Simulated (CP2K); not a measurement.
# C2H8Si (dimethylsilane): PBE/def2-SVP

Aim: the energy change on altering one bond length of C2H8Si (dimethylsilane) at PBE/def2-SVP, from 2 runs. 

Program for the calculation: CP2K 2026.2.

3 further runs of the same task are left out: 2 that didn't finish, 1 set aside as unsound or not needed.

**Measured values to compare with.**

NIST CCCBDB quotes, for the gas: dipole moment 0.75 D.

How close the calculation comes is told below.

**1. The system as given**

The species is C2H8Si (11 atoms), meant as a singlet with charge 0. SMILES: `C[SiH2]C`. The shape is that of a PBE0-D4/def2-TZVP optimisation.

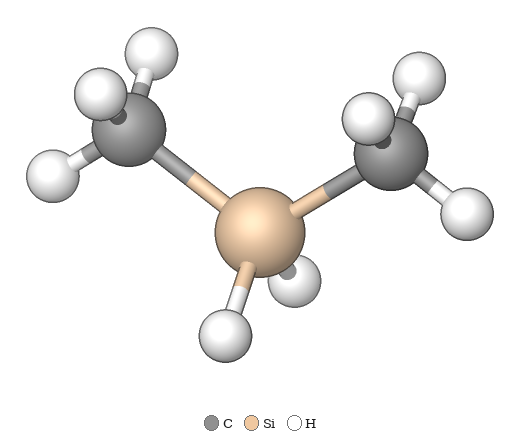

Viewed from a chosen angle; carbon grey, silicon light orange, hydrogen white.

**2. A single-point energy at PBE/def2-SVP**

qs.inp reads:

```
&GLOBAL
  PROJECT_NAME qs
  RUN_TYPE ENERGY
  PRINT_LEVEL MEDIUM
&END GLOBAL
&FORCE_EVAL
  METHOD QS
  &DFT
    BASIS_SET_FILE_NAME ./def2_svp.basis
    POTENTIAL_FILE_NAME POTENTIAL
    &QS
      METHOD GAPW
      EPS_DEFAULT 1.0E-10
    &END QS
    &MGRID
      CUTOFF 280
      REL_CUTOFF 50
      NGRIDS 4
    &END MGRID
    &POISSON
      PERIODIC NONE
      POISSON_SOLVER MULTIPOLE
    &END POISSON
    &SCF
      SCF_GUESS ATOMIC
      EPS_SCF 1.0E-07
      MAX_SCF 100
      ADDED_MOS 5
      &DIAGONALIZATION
        ALGORITHM STANDARD
      &END DIAGONALIZATION
      &MIXING
        METHOD PULAY_MIXING
        ALPHA 0.3
        NBUFFER 8
      &END MIXING
    &END SCF
    &XC
      &XC_FUNCTIONAL
        &GGA_X_PBE
        &END GGA_X_PBE
        &GGA_C_PBE
        &END GGA_C_PBE
      &END XC_FUNCTIONAL
    &END XC
    &PRINT
      &MOMENTS
        PERIODIC F
        REFERENCE COM
        MAX_MOMENT 1
      &END MOMENTS
      &MO ON
        ENERGIES T
        OCCUPATION_NUMBERS T
        NDIGITS 6
        &EACH
          QS_SCF 0
        &END EACH
        ADD_LAST NUMERIC
      &END MO
      &LOWDIN ON
      &END LOWDIN
      &HIRSHFELD OFF
      &END HIRSHFELD
    &END PRINT
  &END DFT
  &SUBSYS
    &CELL
      ABC 11.1 10.2 10
      PERIODIC NONE
    &END CELL
    &COORD
      C      4.478600     6.026850     4.217550
      Si     5.219600     4.406450     4.791150
      C      6.875400     4.667350     5.624450
      H      3.513000     5.866550     3.732650
      H      5.137100     6.524250     3.500950
      H      4.323900     6.704550     5.060850
      H      5.388900     3.495450     3.622650
      H      4.283700     3.740350     5.742050
      H      7.587000     5.134850     4.939150
      H      7.301400     3.717650     5.956150
      H      6.773600     5.314850     6.499050
    &END COORD
    &KIND C
      BASIS_SET def2-SVP
      POTENTIAL ALL
      LEBEDEV_GRID 194
      RADIAL_GRID 100
    &END KIND
    &KIND Si
      BASIS_SET def2-SVP
      POTENTIAL ALL
      LEBEDEV_GRID 194
      RADIAL_GRID 100
    &END KIND
    &KIND H
      BASIS_SET def2-SVP
      POTENTIAL ALL
      LEBEDEV_GRID 194
      RADIAL_GRID 100
    &END KIND
  &END SUBSYS
&END FORCE_EVAL
```

On the command line:

```bash
OMP_NUM_THREADS=1 cp2k.psmp -i qs.inp > qs.out 2>&1
```

Output:

```text
CP2K| version string:                                       CP2K version 2026.2
[...]
 GLOBAL| Method name                                                        CP2K
[...]
 GLOBAL| Run type                                                         ENERGY
[...]
 DFT| Spin restricted Kohn-Sham (RKS) calculation                            RKS
 DFT| Multiplicity                                                             1
[...]
 DFT| Charge                                                                   0
[...]
 FUNCTIONAL| GGA_X_PBE:
[...]
 FUNCTIONAL| GGA_C_PBE:
[...]
 QS| Method:                                                                GAPW
[...]
 QS| Density cutoff [a.u.]:                                                140.0
[...]
 QS| Relative density cutoff [a.u.]:                                        25.0
[...]
                             - Atoms:                                         11
[...]
                             - Spherical basis functions:                     86
[...]
 Number of electrons:                                                         34
[...]
     1 NoMix/Diag. 0.30E+00    0.7     0.52666295      -370.2767293935 -3.70E+02
[...]
    19 Pulay/Diag. 0.30E+00    0.7     0.00000004      -370.0985353901  7.90E-07
  *** SCF run converged in    19 steps ***
[...]
  Overlap energy of the core charge distribution:               0.00000497276406
  Self energy of the core charge distribution:               -195.16969215378512
  Core Hamiltonian energy:                                   -172.32277217914245
  Hartree energy:                                              53.98886665533220
  Exchange-correlation energy:                                -10.88903548044693
[...]
                     Mulliken Population Analysis
 #  Atom  Element  Kind  Atomic population                           Net charge
       1     C        1          6.267121                             -0.267121
       2     Si       2         13.666500                              0.333500
       3     C        1          6.267081                             -0.267081
       4     H        3          0.938273                              0.061727
       5     H        3          0.942830                              0.057170
       6     H        3          0.942683                              0.057317
       7     H        3          1.075832                             -0.075832
       8     H        3          1.075793                             -0.075793
       9     H        3          0.942853                              0.057147
      10     H        3          0.938236                              0.061764
      11     H        3          0.942799                              0.057201
 # Total charge                             34.000000                  0.000000
[...]
  Dipole moment [Debye]
    X=  0.3655639E+00 Y=  0.7549393E+00 Z=  0.1037252E+00  Total=      0.8451800
 ENERGY| Total FORCE_EVAL ( QS ) energy [hartree]           -370.098535390141137
[...]
```

It took 15 s on 1 thread of AMD EPYC 9R45 (Zen 5), shared host; peak memory 1.1 GiB.

**3. The distorted shape**

run.inp reads:

```
&GLOBAL
   PROJECT run
   RUN_TYPE ENERGY
   PRINT_LEVEL MEDIUM
&END GLOBAL
&FORCE_EVAL
   METHOD Quickstep
   &DFT
      BASIS_SET_FILE_NAME ./def2_svp.basis
      POTENTIAL_FILE_NAME POTENTIAL
      &QS
         METHOD GAPW
         EPS_DEFAULT 1.0E-10
      &END QS
      &MGRID
         CUTOFF 280
         REL_CUTOFF 50
         NGRIDS 4
      &END MGRID
      &POISSON
         PERIODIC NONE
         POISSON_SOLVER MULTIPOLE
      &END POISSON
      &SCF
         SCF_GUESS ATOMIC
         EPS_SCF 1.0E-07
         MAX_SCF 150
         ADDED_MOS 10
         &DIAGONALIZATION
            ALGORITHM STANDARD
         &END DIAGONALIZATION
         &MIXING
            METHOD BROYDEN_MIXING
            ALPHA 0.2
            NBUFFER 4
         &END MIXING
      &END SCF
      &XC
         &XC_FUNCTIONAL
            &GGA_X_PBE
            &END GGA_X_PBE
            &GGA_C_PBE
            &END GGA_C_PBE
         &END XC_FUNCTIONAL
      &END XC
      &PRINT
         &MOMENTS
            PERIODIC F
            REFERENCE COM
            MAX_MOMENT 1
         &END MOMENTS
         &MO ON
            ENERGIES T
            OCCUPATION_NUMBERS T
            NDIGITS 6
            &EACH
               QS_SCF 0
            &END EACH
            ADD_LAST NUMERIC
         &END MO
         &LOWDIN ON
         &END LOWDIN
         &HIRSHFELD OFF
         &END HIRSHFELD
         &MO_MOLDEN ON
            NDIGITS 8
         &END MO_MOLDEN
      &END PRINT
   &END DFT
   &SUBSYS
      &CELL
         ABC 11.1 10.8 10
         PERIODIC NONE
      &END CELL
      &COORD
         SCALED T
         C    0.40347748   0.56071847   0.42175500
         Si   0.47023423   0.41068144   0.47911500
         C    0.61940541   0.43483884   0.56244500
         H    0.31648649   0.54587588   0.37326500
         H    0.46280180   0.60677403   0.35009500
         H    0.37839054   0.67367042   0.57355170
         H    0.48548649   0.32632958   0.36226500
         H    0.38591892   0.34900551   0.57420500
         H    0.68351351   0.47812588   0.49391500
         H    0.65778378   0.34690366   0.59561500
         H    0.61023423   0.49479255   0.64990500
      &END COORD
      &KIND C
         BASIS_SET def2-SVP
         POTENTIAL ALL
         LEBEDEV_GRID 194
         RADIAL_GRID 100
      &END KIND
      &KIND Si
         BASIS_SET def2-SVP
         POTENTIAL ALL
         LEBEDEV_GRID 194
         RADIAL_GRID 100
      &END KIND
      &KIND H
         BASIS_SET def2-SVP
         POTENTIAL ALL
         LEBEDEV_GRID 194
         RADIAL_GRID 100
      &END KIND
   &END SUBSYS
&END FORCE_EVAL
```

On the command line:

```bash
OMP_NUM_THREADS=1 cp2k.psmp run.inp > run.out
```

Output, shortened:

```text
CP2K| version string:                                       CP2K version 2026.2
[...]
 GLOBAL| Method name                                                        CP2K
[...]
 GLOBAL| Run type                                                         ENERGY
[...]
 DFT| Spin restricted Kohn-Sham (RKS) calculation                            RKS
 DFT| Multiplicity                                                             1
[...]
 DFT| Charge                                                                   0
[...]
 FUNCTIONAL| GGA_X_PBE:
[...]
 FUNCTIONAL| GGA_C_PBE:
[...]
 QS| Method:                                                                GAPW
[...]
 QS| Density cutoff [a.u.]:                                                140.0
[...]
 QS| Relative density cutoff [a.u.]:                                        25.0
[...]
                             - Atoms:                                         11
[...]
                             - Spherical basis functions:                     86
[...]
 Number of electrons:                                                         34
[...]
     1 NoMix/Diag. 0.20E+00    0.7     0.51603267      -370.0918056903 -3.70E+02
[...]
    37 Broy./Diag. 0.20E+00    0.8     0.00000004      -369.9819389633  5.90E-07
  *** SCF run converged in    37 steps ***
[...]
  Overlap energy of the core charge distribution:               0.00000415795207
  Self energy of the core charge distribution:               -195.16969215378512
  Core Hamiltonian energy:                                   -172.65936264764073
  Hartree energy:                                              54.30165345300654
  Exchange-correlation energy:                                -10.72600791994172
[...]
                     Mulliken Population Analysis
 #  Atom  Element  Kind  Atomic population                           Net charge
       1     C        1          6.274086                             -0.274086
       2     Si       2         13.657650                              0.342350
       3     C        1          6.263078                             -0.263078
       4     H        3          0.920271                              0.079729
       5     H        3          0.923802                              0.076198
[...]
  Dipole moment [Debye]
    X=  0.5773938E+00 Y=  0.4891750E-01 Z= -0.4538497E+00  Total=      0.7360408
 ENERGY| Total FORCE_EVAL ( QS ) energy [hartree]           -369.981938963335836
[...]
```

It took 30 s on 1 thread of AMD EPYC 9R45 (Zen 5), shared host; peak memory 1.1 GiB.

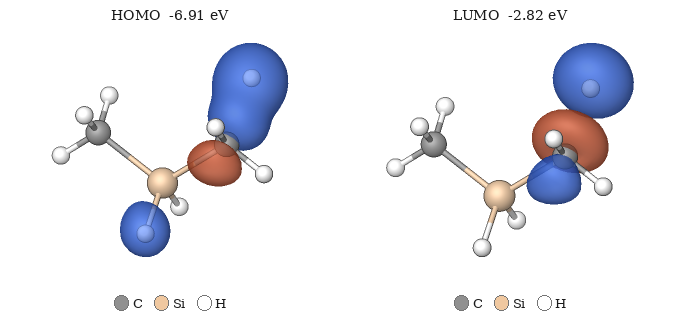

Frontier orbitals of this run, surfaces at ±0.2 Å^-3/2.

**4. Summary of results**

At PBE/def2-SVP:

| quantity | value |
| --- | --- |
| first shape: total energy | -370.09854 Eh |
| first shape: dipole moment | 0.85 D |
| first shape: HOMO energy | -7.46 eV |
| first shape: LUMO energy | 0.80 eV |
| first shape: HOMO–LUMO gap | 8.26 eV |
| distorted shape: total energy | -369.98194 Eh |
| distorted shape: dipole moment | 0.74 D |
| distorted shape: HOMO energy | -6.91 eV |
| distorted shape: LUMO energy | -2.82 eV |
| distorted shape: HOMO–LUMO gap | 4.08 eV |
| energy change with the C1–H6 bond stretched from 1.093 to 1.967 Å | 3.173 eV |

What this shows: With the C1–H6 bond stretched from 1.093 to 1.967 Å the energy rises by 3.17 eV (73 kcal/mol). The first shape isn't relaxed at this level, so the change isn't measured from a minimum. A restricted reference can't describe the breaking bond well at this length. The measured dipole moment is 0.75 D (NIST CCCBDB); the computed value is 0.10 D (13 %) too high.
